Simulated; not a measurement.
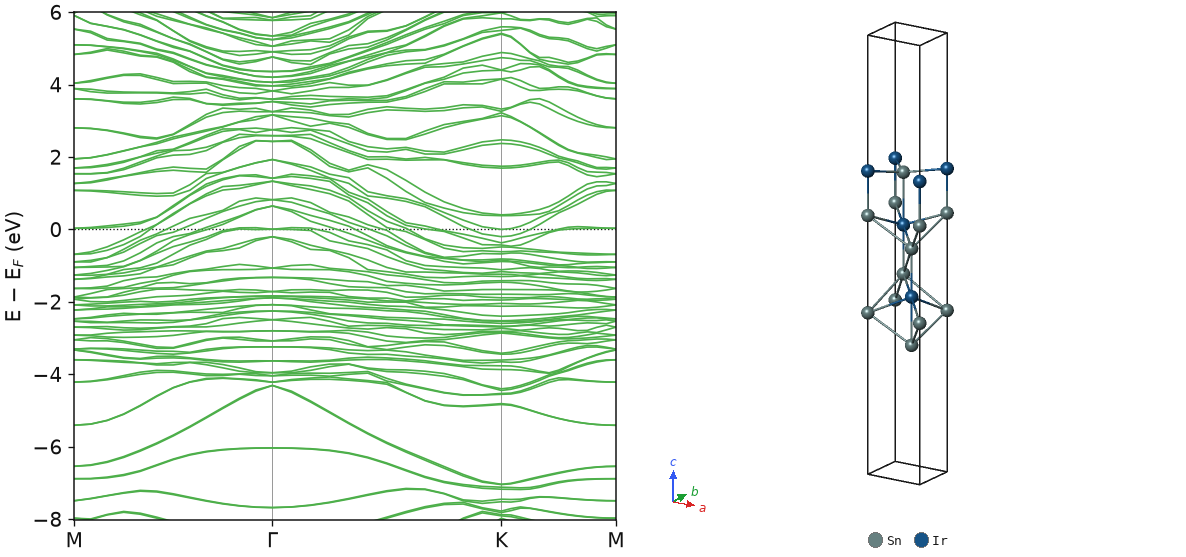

Band structure, beside the structure. Energies are counted from the Fermi level.

Structure: a (111) slab cut from Sn2Ir (Fm-3m), ended by Ir above and Sn below, 9 atoms in the cell; a = 4.55 Å, b = 4.55 Å, c = 25.22 Å, α = 90.00°, β = 90.00°, γ = 120.00°.

Method: DFT PBE, spin-orbit coupling, plane waves, PAW, 9×9×1 k mesh, 420 eV cutoff, Gaussian smearing of 0.1 eV.

Metal, semiconductor or insulator?

Answer. A metal: bands cross the Fermi level along this path.

On which lines of the path do bands cross the Fermi level?

Answer. Bands cross the Fermi level on every line of the path.

Time and hardware: the PBE single point with spin-orbit coupling behind this took 15 min (wall time) on 4 threads of Arm Neoverse V1. Shared host; development build.
